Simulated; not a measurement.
## B2H5O (charge +1): single-point calculation

System: B2H5O, charge +1.
Method: RKS r2SCAN-D4/def2-TZVPP.

The geometry comes from this level: PBE0-D4/def2-TZVP.

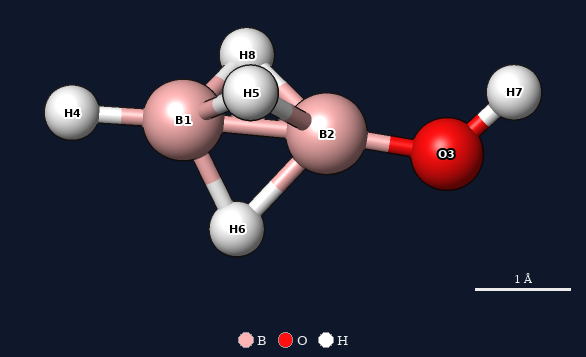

Figure 1. The input geometry (ball-and-stick view, seen at a tilt; atoms are numbered from 1 in the order of the input).

### Input file
```yaml
crystal:
  periodic: [false, false, false]
  atoms:
    - {symbol: B, position_ang: [-1.015659, 0.571091, -0.656664]}
    - {symbol: B, position_ang: [0.149547, -0.105881, 0.040388]}
    - {symbol: O, position_ang: [1.087657, -0.681318, 0.710993]}
    - {symbol: H, position_ang: [-1.936165, 1.089910, -1.166946]}
    - {symbol: H, position_ang: [0.113321, 1.183152, -0.567917]}
    - {symbol: H, position_ang: [-1.086478, 0.210966, 0.593988]}
    - {symbol: H, position_ang: [1.959106, -0.938400, 0.386539]}
    - {symbol: H, position_ang: [-0.569302, -0.551704, -1.104169]}
basis:
  gaussian: {orbitals: def2-TZVPP}
total_charge: 1
hamiltonian: {xc: r2scan, dispersion: d4}
```

Run on 2 threads of Arm Neoverse V2, 23 GiB of memory available, shared host.

Run as:
```bash
dft run in.yaml --threads 2 --pin off --events-out ev --progress --plain --max-ram 4352MiB
```

### Output
```
Functional definition: r2SCAN
  name "r2SCAN"
  cite "Furness, Kaplan, Ning, Perdew & Sun, J. Phys. Chem. Lett. 11, 8208 (2020) doi:10.1021/acs.jpclett.0c02405"
  cite "Furness, Kaplan, Ning, Perdew & Sun, J. Phys. Chem. Lett. 11, 9248 (2020) doi:10.1021/acs.jpclett.0c03077"
  parent r2scan
  parameter k0 = 0.174
  parameter k1 = 0.065
  parameter a1 = 4.9479
  exchange = r2scan_x(k0 = k0, k1 = k1, a1 = a1)
  correlation = r2scan_c
784 factors; their error is unknown
mean field evaluation 1: about -3459.8516 eV, gradient 8.8e1 eV
mean field evaluation 2: about -3423.5704 eV, gradient 1.5e2 eV
mean field evaluation 4: about -3472.5615 eV, gradient 7.6e0 eV
mean field evaluation 8: about -3472.7077 eV, gradient 3.7e-1 eV
mean field -3472.70792510 eV, -127.6196623614 hartree, gradient 7.1e-5 eV, S^2 0.000000; 0 other end points of the search recorded, 0 dependent functions left out
reference -3472.70793619 eV, -127.6196627688 hartree; 11, 11 occupied and 152, 152 virtual orbitals, 784 factors
Total energy: -3472.72405541 eV, -127.6202551393 hartree
```

### Summary

| quantity | value |
| --- | --- |
| outcome | converged |
| total energy | −3472.7241 eV |
| mean-field energy | −3472.7079 eV |
| dispersion energy | −0.0161 eV |
| SCF solution under orbital rotations | stable |
| wall time | 2.3 s (CPU time 4.2 s) |
| peak memory | 0.15 GiB |
